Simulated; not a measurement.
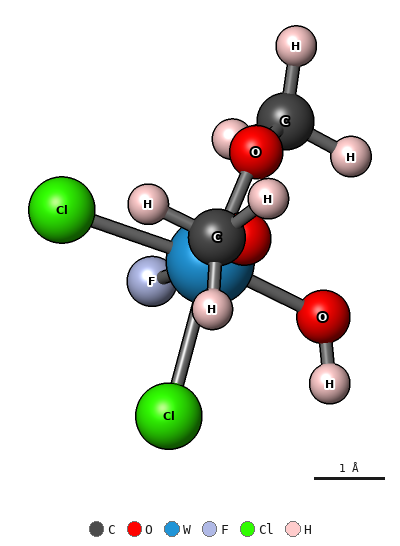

**Figure 1.** The structure as given in the input (ball-and-stick view, seen at an oblique angle). Sticks mark near contacts.

Molecular dynamics of C2H7Cl2FO3W (part 1 of 3)

System: C2H7Cl2FO3W.
Method: RKS BLYP/def2-SVP.

The geometry comes from this level: PBE0-D4/def2-TZVP.

**The program's output**
```
Functional definition: BLYP
  name "BLYP"
  cite "Becke, Phys. Rev. A 38, 3098 (1988) doi:10.1103/PhysRevA.38.3098"
  cite "Lee, Yang & Parr, Phys. Rev. B 37, 785 (1988) doi:10.1103/PhysRevB.37.785"
  parameter beta = 0.0042
  parameter a = 0.04918
  parameter b = 0.132
  parameter c = 0.2533
  parameter d = 0.349
  exchange = b88_x(beta = beta)
  correlation = lyp_c(a = a, b = b, c = c, d = d)
1996 factors; their error is unknown
mean field evaluation 1: about -37880.1574 eV, gradient 1.1e2 eV
mean field evaluation 2: about -37583.1291 eV, gradient 3.5e2 eV
mean field evaluation 4: about -37899.7201 eV, gradient 5.2e1 eV
mean field evaluation 8: about -37904.5293 eV, gradient 1.6e0 eV
mean field evaluation 16: about -37904.4396 eV, gradient 3.5e-2 eV
mean field -37904.43955599 eV, -1392.9624611308 hartree, gradient 7.9e-5 eV, S^2 0.000000; 0 other end points of the search recorded, 0 dependent functions left out
the calculation of the forces begins
reference -37904.44002682 eV, -1392.9624784335 hartree; 50, 50 occupied and 137, 137 virtual orbitals, 1996 factors
md step     0: t =     0.00 fs  T =  1406.2 K  F+E_penalty+E_count = -37904.43955599 eV  E_kin = 2.908350 eV  (37 SCF iters)
these checks for a lower state are left out or cut short: starts, cluster_reference, orbital_swaps, neighbouring_geometries, increment
1996 factors; their error is unknown
mean field -37904.31876617 eV, -1392.9580221867 hartree, gradient 1.2e-5 eV, S^2 0.000000; 0 other end points of the search recorded, 0 dependent functions left out
the calculation of the forces begins
reference -37904.31923690 eV, -1392.9580394858 hartree; 50, 50 occupied and 137, 137 virtual orbitals, 1996 factors
md step     1: t =     1.00 fs  T =  1351.8 K  F+E_penalty+E_count = -37904.31876617 eV  E_kin = 2.795822 eV  (36 SCF iters)
[... from here on the SCF iterations and repeated set-up lines of each step are left out, up to the last step ...]
md step     2: t =     2.00 fs  T =  1124.7 K  F+E_penalty+E_count = -37903.97317016 eV  E_kin = 2.325963 eV  (37 SCF iters)
md step     3: t =     3.00 fs  T =  1013.5 K  F+E_penalty+E_count = -37903.72088662 eV  E_kin = 2.096178 eV  (37 SCF iters)
md step     4: t =     4.00 fs  T =   965.6 K  F+E_penalty+E_count = -37903.57995735 eV  E_kin = 1.997052 eV  (36 SCF iters)
md step     5: t =     5.00 fs  T =   917.5 K  F+E_penalty+E_count = -37903.49249867 eV  E_kin = 1.897613 eV  (37 SCF iters)
md step     6: t =     6.00 fs  T =   954.0 K  F+E_penalty+E_count = -37903.47730568 eV  E_kin = 1.973002 eV  (38 SCF iters)
md step     7: t =     7.00 fs  T =   898.2 K  F+E_penalty+E_count = -37903.51708521 eV  E_kin = 1.857687 eV  (37 SCF iters)
md step     8: t =     8.00 fs  T =  1045.7 K  F+E_penalty+E_count = -37903.56635039 eV  E_kin = 2.162689 eV  (37 SCF iters)
md step     9: t =     9.00 fs  T =  1133.8 K  F+E_penalty+E_count = -37903.60400681 eV  E_kin = 2.344956 eV  (37 SCF iters)
md step    10: t =    10.00 fs  T =  1226.8 K  F+E_penalty+E_count = -37903.79046512 eV  E_kin = 2.537185 eV  (36 SCF iters)
md step    11: t =    11.00 fs  T =  1322.7 K  F+E_penalty+E_count = -37904.02062853 eV  E_kin = 2.735649 eV  (36 SCF iters)
md step    12: t =    12.00 fs  T =  1313.6 K  F+E_penalty+E_count = -37903.91834658 eV  E_kin = 2.716797 eV  (36 SCF iters)
md step    13: t =    13.00 fs  T =  1188.9 K  F+E_penalty+E_count = -37903.54945277 eV  E_kin = 2.458785 eV  (37 SCF iters)
md step    14: t =    14.00 fs  T =  1032.7 K  F+E_penalty+E_count = -37903.20005253 eV  E_kin = 2.135823 eV  (37 SCF iters)
md step    15: t =    15.00 fs  T =   971.2 K  F+E_penalty+E_count = -37902.94956905 eV  E_kin = 2.008584 eV  (38 SCF iters)
md step    16: t =    16.00 fs  T =   881.3 K  F+E_penalty+E_count = -37902.71533208 eV  E_kin = 1.822624 eV  (39 SCF iters)
md step    17: t =    17.00 fs  T =   831.3 K  F+E_penalty+E_count = -37902.51836861 eV  E_kin = 1.719346 eV  (39 SCF iters)
md step    18: t =    18.00 fs  T =   765.1 K  F+E_penalty+E_count = -37902.43508321 eV  E_kin = 1.582429 eV  (38 SCF iters)
md step    19: t =    19.00 fs  T =   762.8 K  F+E_penalty+E_count = -37902.39986881 eV  E_kin = 1.577571 eV  (42 SCF iters)
md step    20: t =    20.00 fs  T =   692.8 K  F+E_penalty+E_count = -37902.18190108 eV  E_kin = 1.432903 eV  (39 SCF iters)
md step    21: t =    21.00 fs  T =   533.0 K  F+E_penalty+E_count = -37901.92005676 eV  E_kin = 1.102334 eV  (39 SCF iters)
md step    22: t =    22.00 fs  T =   642.4 K  F+E_penalty+E_count = -37902.22594805 eV  E_kin = 1.328620 eV  (37 SCF iters)
md step    23: t =    23.00 fs  T =   876.6 K  F+E_penalty+E_count = -37902.66437662 eV  E_kin = 1.812988 eV  (37 SCF iters)
md step    24: t =    24.00 fs  T =  1012.6 K  F+E_penalty+E_count = -37902.78992688 eV  E_kin = 2.094163 eV  (39 SCF iters)
md step    25: t =    25.00 fs  T =   967.7 K  F+E_penalty+E_count = -37902.70701012 eV  E_kin = 2.001357 eV  (38 SCF iters)
md step    26: t =    26.00 fs  T =   950.1 K  F+E_penalty+E_count = -37902.51959839 eV  E_kin = 1.964856 eV  (39 SCF iters)
md step    27: t =    27.00 fs  T =   865.2 K  F+E_penalty+E_count = -37902.28075586 eV  E_kin = 1.789355 eV  (38 SCF iters)
md step    28: t =    28.00 fs  T =   803.2 K  F+E_penalty+E_count = -37902.17257868 eV  E_kin = 1.661214 eV  (39 SCF iters)
md step    29: t =    29.00 fs  T =   883.1 K  F+E_penalty+E_count = -37902.27557403 eV  E_kin = 1.826414 eV  (39 SCF iters)
md step    30: t =    30.00 fs  T =   956.8 K  F+E_penalty+E_count = -37902.53217473 eV  E_kin = 1.978847 eV  (38 SCF iters)
md step    31: t =    31.00 fs  T =  1190.8 K  F+E_penalty+E_count = -37902.84794076 eV  E_kin = 2.462833 eV  (39 SCF iters)
md step    32: t =    32.00 fs  T =  1251.1 K  F+E_penalty+E_count = -37902.89493674 eV  E_kin = 2.587392 eV  (37 SCF iters)
md step    33: t =    33.00 fs  T =  1019.5 K  F+E_penalty+E_count = -37902.43177027 eV  E_kin = 2.108437 eV  (37 SCF iters)
md step    34: t =    34.00 fs  T =   778.1 K  F+E_penalty+E_count = -37901.95292789 eV  E_kin = 1.609134 eV  (38 SCF iters)
md step    35: t =    35.00 fs  T =   870.3 K  F+E_penalty+E_count = -37902.05050837 eV  E_kin = 1.799962 eV  (37 SCF iters)
md step    36: t =    36.00 fs  T =  1125.2 K  F+E_penalty+E_count = -37902.41134745 eV  E_kin = 2.327192 eV  (38 SCF iters)
md step    37: t =    37.00 fs  T =  1239.3 K  F+E_penalty+E_count = -37902.55796296 eV  E_kin = 2.563033 eV  (37 SCF iters)
md step    38: t =    38.00 fs  T =  1104.9 K  F+E_penalty+E_count = -37902.39532666 eV  E_kin = 2.285149 eV  (37 SCF iters)
md step    39: t =    39.00 fs  T =  1105.4 K  F+E_penalty+E_count = -37902.16417452 eV  E_kin = 2.286214 eV  (38 SCF iters)
md step    40: t =    40.00 fs  T =   986.1 K  F+E_penalty+E_count = -37902.00883819 eV  E_kin = 2.039387 eV  (38 SCF iters)
md step    41: t =    41.00 fs  T =   947.5 K  F+E_penalty+E_count = -37902.00967543 eV  E_kin = 1.959491 eV  (37 SCF iters)
md step    42: t =    42.00 fs  T =   972.7 K  F+E_penalty+E_count = -37902.23291695 eV  E_kin = 2.011728 eV  (41 SCF iters)
md step    43: t =    43.00 fs  T =  1162.8 K  F+E_penalty+E_count = -37902.60125741 eV  E_kin = 2.404879 eV  (37 SCF iters)
md step    44: t =    44.00 fs  T =  1288.1 K  F+E_penalty+E_count = -37902.79195381 eV  E_kin = 2.663900 eV  (37 SCF iters)
md step    45: t =    45.00 fs  T =  1166.3 K  F+E_penalty+E_count = -37902.36390064 eV  E_kin = 2.412192 eV  (35 SCF iters)
md step    46: t =    46.00 fs  T =   805.4 K  F+E_penalty+E_count = -37901.67532005 eV  E_kin = 1.665668 eV  (34 SCF iters)
md step    47: t =    47.00 fs  T =   859.2 K  F+E_penalty+E_count = -37901.88464293 eV  E_kin = 1.776994 eV  (37 SCF iters)
md step    48: t =    48.00 fs  T =  1104.1 K  F+E_penalty+E_count = -37902.48178586 eV  E_kin = 2.283512 eV  (36 SCF iters)
md step    49: t =    49.00 fs  T =  1047.7 K  F+E_penalty+E_count = -37902.57146365 eV  E_kin = 2.166908 eV  (35 SCF iters)
these checks for a lower state are left out or cut short: starts, cluster_reference, orbital_swaps, neighbouring_geometries, increment
1996 factors; their error is unknown
mean field -37902.29367852 eV, -1392.8836015881 hartree, gradient 1.5e-5 eV, S^2 0.000000; 0 other end points of the search recorded, 0 dependent functions left out
the calculation of the forces begins
reference -37902.29415277 eV, -1392.8836190166 hartree; 50, 50 occupied and 137, 137 virtual orbitals, 1996 factors
1996 factors; their error is unknown
mean field evaluation 448: about -37902.2937 eV, gradient 1.1e-1 eV
mean field -37902.29367852 eV, -1392.8836015881 hartree, gradient 1.5e-5 eV, S^2 0.000000; 1 other end points of the search recorded, 0 dependent functions left out
the calculation of the forces begins
reference -37902.29415277 eV, -1392.8836190166 hartree; 50, 50 occupied and 137, 137 virtual orbitals, 1996 factors
md step    50: t =    50.00 fs  T =   923.0 K  F+E_penalty+E_count = -37902.29367852 eV  E_kin = 1.908942 eV  (40 SCF iters)
```

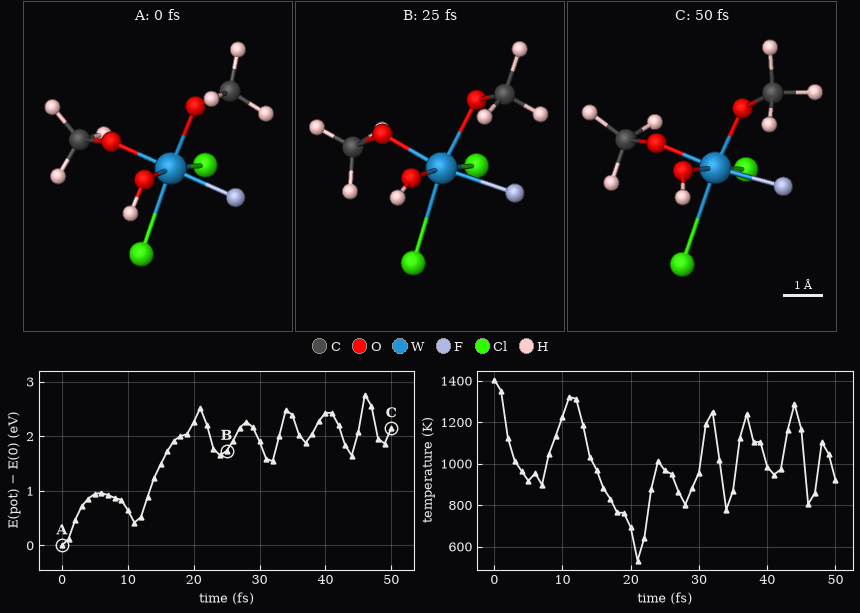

**Figure 2.** Frames of the molecular dynamics (ball-and-stick, seen at a tilt) above the curves, on which the letters mark them. The trajectory kept here has 51 frames over 50 fs. The temperature starts at 1406 K, ranges from 533 to 1406 K and averages 1014 K over the second half. The potential energy ends 2.146 eV above its first value. After an unweighted best fit of the last frame on the first, the root-mean-square displacement is 0.39 Å, and H11 has moved furthest (0.74 Å).

```
Total energy: -37902.29415277 eV, -1392.8836190166 hartree
Atom 0 at     1.552295    -0.190832    -2.319761 Å, force     1.621907     0.250142    -0.771299 eV/Å
Atom 1 at     1.068898    -0.247596    -0.915619 Å, force     2.926957    -3.876717    -3.588809 eV/Å
Atom 2 at    -0.156214     0.640900     0.005970 Å, force    -2.735401     2.135916     2.827357 eV/Å
Atom 3 at    -1.344829     0.158604    -1.421833 Å, force    -1.069040     1.326522    -0.882674 eV/Å
Atom 4 at     0.853005     2.004641    -0.700225 Å, force     0.269677     3.196196    -0.823916 eV/Å
Atom 5 at    -1.978367     2.237990     1.241531 Å, force     0.908689    -0.940606    -1.359522 eV/Å
Atom 6 at     1.106179     1.226086     2.031043 Å, force     0.089272    -0.210461    -0.464556 eV/Å
Atom 7 at    -0.768795    -0.696326     1.041139 Å, force    -0.890992    -2.207787     1.869682 eV/Å
Atom 8 at    -0.985561    -1.162113     2.399471 Å, force    -0.964052    -0.244976    -0.498422 eV/Å
Atom 9 at     2.020722    -1.211944    -2.839903 Å, force    -1.837900     1.777172     1.659599 eV/Å
Atom 10 at     0.783789     0.387309    -3.016365 Å, force     1.152055    -1.298403     1.306641 eV/Å
Atom 11 at     2.518887     0.422270    -2.241670 Å, force    -1.054617    -0.177155    -0.178846 eV/Å
Atom 12 at    -1.936436     0.682050    -2.030489 Å, force     0.426085    -0.375564     0.727696 eV/Å
Atom 13 at    -1.845670    -0.450976     2.784858 Å, force     1.652449    -1.058290    -0.059734 eV/Å
Atom 14 at     0.057376    -1.081926     2.847422 Å, force    -1.179063     0.060714     0.364239 eV/Å
Atom 15 at    -1.379550    -2.269963     2.390233 Å, force     0.683976     1.643297    -0.127436 eV/Å
Dipole moment:     0.118154    -0.947224    -0.829683 e Å
```

**Trajectory as extended XYZ (Å, eV, eV/Å), 29 of the 51 frames kept, from step=0 to step=50**
```
16
Properties=species:S:1:pos:R:3:forces:R:3 step=0 time_fs=0.0 energy=-37904.43956 temperature=1406.2
C     1.5454   -0.2346   -2.3110    0.0930  -0.0998   0.0125
O     1.0315   -0.3503   -1.0107    0.7507  -0.8106  -0.3859
W    -0.1352    0.6117    0.0297   -0.1073   0.7460   0.4388
O    -1.4173    0.2878   -1.3321   -0.1150  -0.5696  -0.8501
F     0.5023    2.1554   -0.8308    0.3906   0.9601  -0.6059
Cl   -1.8299    1.9684    0.9519   -0.6546   0.4791   0.3178
Cl    1.3276    1.2668    1.7373    0.6201   0.2370   0.6698
O    -0.5905   -0.7644    1.1426   -0.3312  -1.0109   0.4731
C    -0.7611   -1.1892    2.4598   -0.0346  -0.1333  -0.0187
H     2.3506   -0.9593   -2.4352    0.4514  -0.3798  -0.1470
H     0.7406   -0.4439   -3.0220   -0.3921  -0.1061  -0.4262
H     1.9151    0.7819   -2.4681    0.2025   0.5369  -0.1377
H    -2.2608    0.7479   -1.3004   -0.7653   0.3779  -0.0547
H    -1.6821   -0.7516    2.8550   -0.4891   0.2112   0.2632
H     0.0903   -0.8482    3.0565    0.4307   0.1622   0.3621
H    -0.8266   -2.2782    2.4776   -0.0498  -0.6002   0.0890
16
Properties=species:S:1:pos:R:3:forces:R:3 step=2 time_fs=2.0 energy=-37903.97317 temperature=1124.7
C     1.5575   -0.1928   -2.3059   -0.5409  -4.2323  -0.2733
O     1.0669   -0.3679   -0.9960    0.1680   0.1438   0.3694
W    -0.1375    0.6104    0.0281   -0.0229   0.5373   0.2798
O    -1.4296    0.2896   -1.3279   -1.7666   0.2964  -0.8781
F     0.5267    2.1608   -0.8314    0.2215   0.5684  -0.4762
Cl   -1.8360    1.9891    0.9574   -0.4169   0.2794   0.2536
Cl    1.3258    1.2580    1.7424    0.4848   0.1913   0.6052
O    -0.5859   -0.7963    1.1295   -0.0236  -0.6102  -0.0981
C    -0.7651   -1.1913    2.4460   -0.9240   3.6233   0.8605
H     2.3437   -1.1018   -2.3648   -0.9959   2.1462  -0.6135
H     0.6189   -0.5111   -2.9320    1.5243   0.8212   0.1061
H     1.9061    0.8216   -2.4452    0.4264   0.6827  -0.4392
H    -2.3444    0.7136   -1.3977    1.3354  -0.5278   0.1657
H    -1.7356   -0.6717    2.7985    1.0476  -0.4644   0.0031
H     0.1030   -0.8654    3.0663   -0.1615   0.0157  -0.0228
H    -0.9111   -2.2019    2.5063   -0.3558  -3.4712   0.1576
16
Properties=species:S:1:pos:R:3:forces:R:3 step=4 time_fs=4.0 energy=-37903.57996 temperature=965.6
C     1.5690   -0.1632   -2.3022   -1.3470  -5.0589   0.0909
O     1.1017   -0.3837   -0.9811   -0.3976   0.8987   1.0197
W    -0.1399    0.6078    0.0274    0.0592   0.4743  -0.0988
O    -1.4458    0.2936   -1.3315   -1.4878   0.2467  -0.7729
F     0.5489    2.1650   -0.8331    0.0560   0.2171  -0.3374
Cl   -1.8436    2.0095    0.9628   -0.1849   0.0819   0.1720
Cl    1.3244    1.2500    1.7496    0.3386   0.1338   0.5112
O    -0.5838   -0.8262    1.1111    0.0235  -0.4290   0.0288
C    -0.7756   -1.1782    2.4405   -1.6127   0.4293   1.1841
H     2.3014   -1.1602   -2.3067   -0.7732   2.8618  -1.1700
H     0.5465   -0.5438   -2.8458    2.2942   1.3296  -0.1229
H     1.8881    0.8846   -2.4296    0.3049  -0.0918  -0.4733
H    -2.3774    0.6683   -1.4783    1.5520  -0.4697   0.3686
H    -1.7553   -0.6277    2.7613    1.3625  -0.4692   0.0338
H     0.1127   -0.8732    3.0725   -0.5731  -0.1528  -0.3154
H    -1.0250   -2.2580    2.5450    0.3854  -0.0017  -0.1184
16
Properties=species:S:1:pos:R:3:forces:R:3 step=5 time_fs=5.0 energy=-37903.49250 temperature=917.5
C     1.5732   -0.1538   -2.3004   -1.5985  -4.6663   0.2778
O     1.1174   -0.3888   -0.9732   -0.6599   1.1499   1.3048
W    -0.1409    0.6061    0.0269    0.0644   0.4791  -0.2821
O    -1.4550    0.2948   -1.3341   -0.5657  -0.0526  -0.5493
F     0.5610    2.1666   -0.8349   -0.0384   0.0453  -0.2594
Cl   -1.8465    2.0206    0.9647   -0.0757  -0.0097   0.1290
Cl    1.3242    1.2466    1.7531    0.2579   0.0972   0.4531
O    -0.5831   -0.8423    1.1002    0.0302  -0.3161   0.1616
C    -0.7828   -1.1681    2.4386   -1.7684  -1.2524   1.0989
H     2.2653   -1.1532   -2.2880   -0.3539   2.7051  -1.4030
H     0.5405   -0.5341   -2.8120    2.2232   1.3329  -0.3393
H     1.8761    0.9102   -2.4267    0.2834  -0.4455  -0.4358
H    -2.3721    0.6353   -1.5168    0.8711  -0.1476   0.3182
H    -1.7419   -0.6164    2.7450    1.0028  -0.2287   0.1439
H     0.1046   -0.8768    3.0734   -0.5026  -0.1610  -0.3233
H    -1.0796   -2.2988    2.5665    0.8302   1.4703  -0.2951
```

Cost: the run behind this (16 atoms in its input) took 72 s (wall time) on one NVIDIA H100 GPU, with 4 threads of AMD EPYC 7R13. Command: `dft run in.yaml --threads 4 --pin off --events-out ev --progress --plain --max-ram 46080MiB --backend cuda --devices 0, --max-vram 37GiB`. The host and GPU were shared, and the program was a development build.
